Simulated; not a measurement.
# SiB6: single-point calculation

- system: SiB6 (7 atoms in the cell)
- method: DFT PBE, scalar-relativistic, plane waves, PAW, no spin polarisation

The structure derives from an entry of the Crystallography Open Database. Figures and captions count atoms from 1; the log counts them from 0 in places.

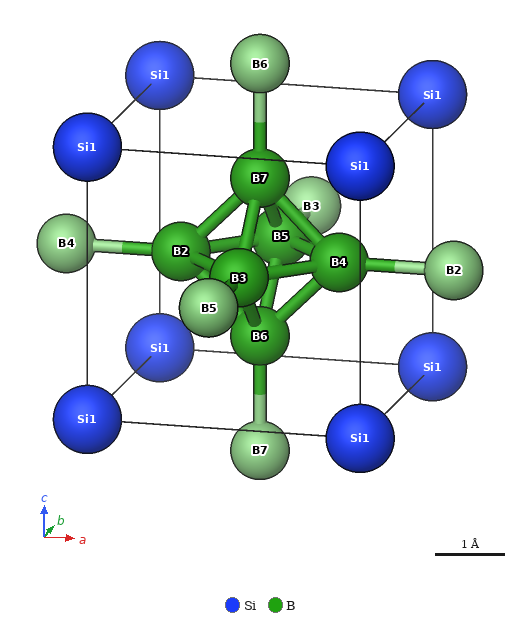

Figure 1. The structure (ball-and-stick view of the cell of the calculation, seen slightly off an axis; neighbours outside the cell are drawn fainter; atoms are numbered from 1 in the order of the input).

## Input file
```yaml
crystal:
  lattice:
    - [4.13, 0.0, 0.0]
    - [0.0, 4.13, 0.0]
    - [0.0, 0.0, 4.13]
  atoms:
    - { symbol: Si, position: [0.0, 0.0, 0.0] }
    - { symbol: B, position: [0.21, 0.5, 0.5] }
    - { symbol: B, position: [0.5, 0.21, 0.5] }
    - { symbol: B, position: [0.79, 0.5, 0.5] }
    - { symbol: B, position: [0.5, 0.79, 0.5] }
    - { symbol: B, position: [0.5, 0.5, 0.21] }
    - { symbol: B, position: [0.5, 0.5, 0.79] }
basis:
  ecutwfc: 420
kpoints:
  mp_grid: { grid: [4, 4, 4] }
hamiltonian:
  xc: pbe
scf:
  occupations: { method: gaussian, width: 0.1 }
output:
  forces: true
  stress: true
  eigenvalues: true
```

Hardware: 2 threads of INTEL XEON PLATINUM @ 2.10GHz (Emerald Rapids), 24 GiB of memory available, shared host.

Launched with:
```bash
dft run input.yaml --threads 2 --pin off --max-ram 5120MiB --backend cpu --events-out ev --progress --plain --runs-dir out
```

## What the program printed
```
Engine: dft, x86_64-unknown-linux-gnu
Pseudopotentials: kind: paw
Pseudopotential: Si, paw, valence charge 4, recommended cutoff 420 eV (normal), Si.paw
Pseudopotential: B, paw, valence charge 3, recommended cutoff 420 eV (normal), B.paw
Functional definition: PBE
  parameter kappa = 0.804
  parameter beta = 0.06672455060314922
  exchange = pbe_x(kappa = kappa, mu = beta*pi^2/3)
  correlation = pbe_c(beta = beta)
Crystal: 7 atoms, lattice volume = 70.445 Å³
Basis set: ecut = 420 eV, 1357 PW (Γ), exchange–correlation on 60×60×60 points (8 copies of the dense FFT grid, shifted against one another)
Bands: 18, of which v1, the nominal top of the filled ones, is band 11 counted from 1 (10 counted from 0)
Symmetry: 48 space group operations
Space group: Pm-3m (ITA 221), of the structure as read, at distance tolerance 4.1e-5 Å
k-points: 10 of 64
Non-local potential: Si, projectors of the file, l = 0: 2, l = 1: 2, l = 2: 2
Non-local potential: B, projectors of the file, l = 0: 2, l = 1: 2, l = 2: 1
PAW form: soft (Blöchl's): semilocal exchange-correlation on the pseudo side does not see the compensation charge
PAW one-centre angular grid: Si, 110 points (default); XC on 64 Gauss nodes
PAW one-centre angular grid: B, 110 points (default); XC on 64 Gauss nodes
Initial density: superposition of atomic densities (neutral atoms: chi_scale 0, normalization atom), corrected by the library's trained network
Initial wavefunctions: pseudopotential atomic-orbital guess
Functional: x = pbe(κ = 0.804, μ = 0.2195149727645171), c = pbe(β = 0.06672455060314922)
SCF iter   1: F=—  HF=-1567.728751 eV  |F-HF|=—  |Δ(HF+E_count)|=         —  Δρ=3.24e-3  dr2=1.54e-2  ethr=1.77e-3  ⟨swp⟩=6.5  Hψ=1099  notcnv=0
preconditioner: auto → Resta (q_TF=auto, 2.247 Å⁻¹)  ε∞=5.5  [insulator: Δε(μ)=0.493 eV  Ē_g=9.772 eV  σ=0.100 eV  W_gap=1.00  n_scr=18 (ndim 8)  ℏωp=20.8 eV  f_vac=0.000  D(μ)=0.00/eV (n_scr^D=0)  ε∞_Penn≈5.5]
SCF iter   2: F=—  HF=-1567.727375 eV  |F-HF|=—  |Δ(HF+E_count)|=   1.38e-3  Δρ=1.44e-3  dr2=2.06e-3  ethr=7.02e-5  ⟨swp⟩=1.0  Hψ=260  notcnv=0
SCF iter   3: F=—  HF=-1567.727844 eV  |F-HF|=—  |Δ(HF+E_count)|=   4.69e-4  Δρ=3.36e-4  dr2=5.29e-5  ethr=9.34e-6  ⟨swp⟩=2.4  Hψ=241  notcnv=0
automatic band count: iteration 3 solves 17 bands in place of 18: the levels show a gap, and the empty bands left out lie too high to hold charge; the band table lists the bands solved (type scf.n_extra_bands for more)
SCF iter   4: F=—  HF=-1567.727915 eV  |F-HF|=—  |Δ(HF+E_count)|=   7.10e-5  Δρ=4.74e-5  dr2=2.22e-6  ethr=2.40e-7  ⟨swp⟩=2.5  Hψ=261  notcnv=0
SCF iter   5: F=—  HF=-1567.727916 eV  |F-HF|=—  |Δ(HF+E_count)|=   1.36e-6  Δρ=1.45e-5  dr2=1.49e-7  ethr=1.01e-8  ⟨swp⟩=2.3  Hψ=279  notcnv=0
SCF iter   6: F=-1567.727917 eV  HF=-1567.727917 eV  |F-HF|=2.00e-9  |Δ(HF+E_count)|=   2.09e-7  Δρ=2.50e-6  dr2=4.82e-9  ethr=4.55e-10  ⟨swp⟩=6.5  Hψ=790  notcnv=0
SCF 1 converged in 6 iterations: F = -1567.727917 eV  dr2 = 4.82e-9
  greatest PAW one-centre occupation: 0.801 electrons in one spin orbital (limit 2), on the Si atom at site 0 (counted from 0), in its partial waves of l = 0
```

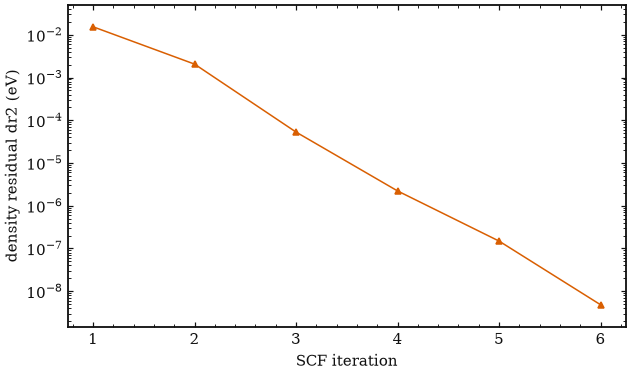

Figure 2. Convergence of the self-consistent field: density residual dr2 against the SCF iteration. The residual falls at every step.

```
SCF converged after 6 iterations
Free energy (F): -1567.727917 eV
Harris-Foulkes:  -1567.727917 eV  (|F-HF|=2.00e-9)
Internal energy: -1567.727809 eV  (E = F + TS)
E sigma→0 (E₀):  -1567.727863 eV
Entropy (-TS):   -0.000107 eV (-0.015 meV/atom)
Fermi energy:    7.070011 eV
--- Per-component energies (eV) ---
  E_band       = 30.201871
  E_kinetic    = 334.943499
  E_local      = -349.477615  (includes V_loc(G=0)·N_el)
  E_nonlocal   = 96.459896
  E_hartree    = 120.042098
  E_xc         = -247.647138
  E_vxc        = -274.624080  (∫ρ·V_xc dr)
  E_paw        = -983.000396  (= ΣΔE_a)
  E_vpaw       = -17.184417  (= ΣTr[D̂ρ^β])
  E_aug_tail   = -0.000007  (compensation charges beyond the density's cutoff)
  E_ewald      = -539.048146
  E_smearing   = -0.000107  (= −TS)
  E_closure    = -0.000000  (closes the sum)
  Σ components = -1567.727917   (vs F -1567.727917, Δ=0.00e0)
--- Forces (eV/Å), atoms counted from 1 ---
  atom   1  Si    -0.00000000     0.00000000    -0.00000000
  atom   2  B     -2.59157335    -0.00000000     0.00000000
  atom   3  B      0.00000000    -2.59157335     0.00000000
  atom   4  B      2.59157335     0.00000000     0.00000000
  atom   5  B     -0.00000000     2.59157335     0.00000000
  atom   6  B     -0.00000000    -0.00000000    -2.59157335
  atom   7  B     -0.00000000    -0.00000000     2.59157335
  max |Σ_I F_I| component: 8.88e-16 eV/Å
--- Stress (GPa, compression-positive) ---
        3.829651      -0.000000       0.000000
       -0.000000       3.829651       0.000000
        0.000000       0.000000       3.829651
  P = ⅓ Tr σ = 3.8297 GPa (38.297 kbar)
--- Band table (eV; the first three rows and the last of 10) ---
  k-point 0: bands = ["-8.0412", "-1.9221", "0.0151", "0.0151", "0.0151", "2.3962", "2.3962", "3.7129", "6.6785", "6.6785", "6.6785", "8.3240", "8.3240", "8.3240", "10.5349", "10.5349", "10.5349"]
  k-point 1: bands = ["-7.8685", "-2.7228", "0.0293", "0.3128", "0.3128", "2.5556", "2.8942", "4.0551", "5.0445", "5.0445", "6.7723", "8.6973", "9.0595", "9.0595", "9.1699", "11.6832", "11.6832"]
  k-point 2: bands = ["-7.6647", "-3.4294", "0.4317", "0.7243", "0.7243", "2.0228", "2.7373", "3.8919", "3.8919", "5.5810", "6.8715", "8.2787", "8.9793", "9.5621", "9.5621", "11.8568", "11.8568"]
  k-point 9: bands = ["-7.2123", "-1.2494", "-1.2494", "-1.2494", "0.1006", "1.6551", "1.6551", "1.6551", "6.0663", "6.0663", "6.0663", "10.1332", "10.1332", "10.1332", "12.0905", "15.9601", "15.9601"]
```

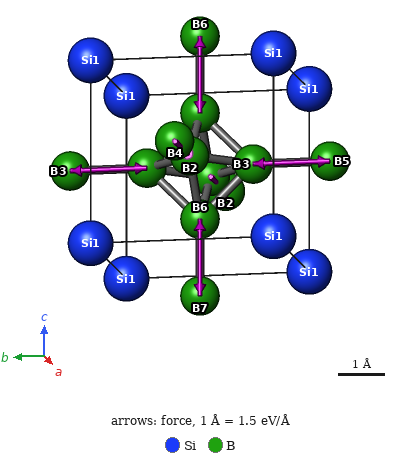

Figure 3. Forces on the atoms as pink arrows (ball-and-stick view of the cell of the calculation, seen at an oblique angle; bonded neighbours outside the cell are drawn too; atoms are numbered from 1 in the order of the input). The largest act on all 6 B atoms (2.59 eV/Å). The geometry is not a stationary point of this energy.

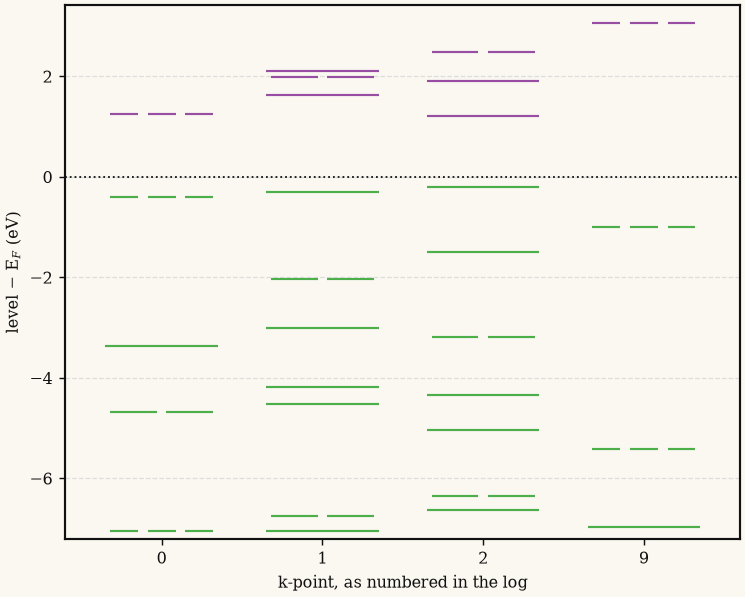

Figure 4. Kohn–Sham levels near the Fermi level (dotted) at the few k-points that the log prints; levels within 0.02 eV of each other stand side by side. Among these points the highest filled and lowest empty levels are 1.41 eV apart; the gap on the full mesh, 0.41 eV, has an edge at a point that isn't printed.

## Key numbers

- outcome: converged
- space group (tolerance 0.01 Å): Pm-3m (221)
- electrons treated: 22
- free energy: −1567.7279 eV
- Fermi energy: 7.070 eV
- gap on the k-point mesh: 0.41 eV
- pressure: 3.83 GPa
- largest force (length of the vector): 2.592 eV/Å
- wall time: 1.6 s (CPU time 1.9 s)
- peak memory: 0.36 GiB
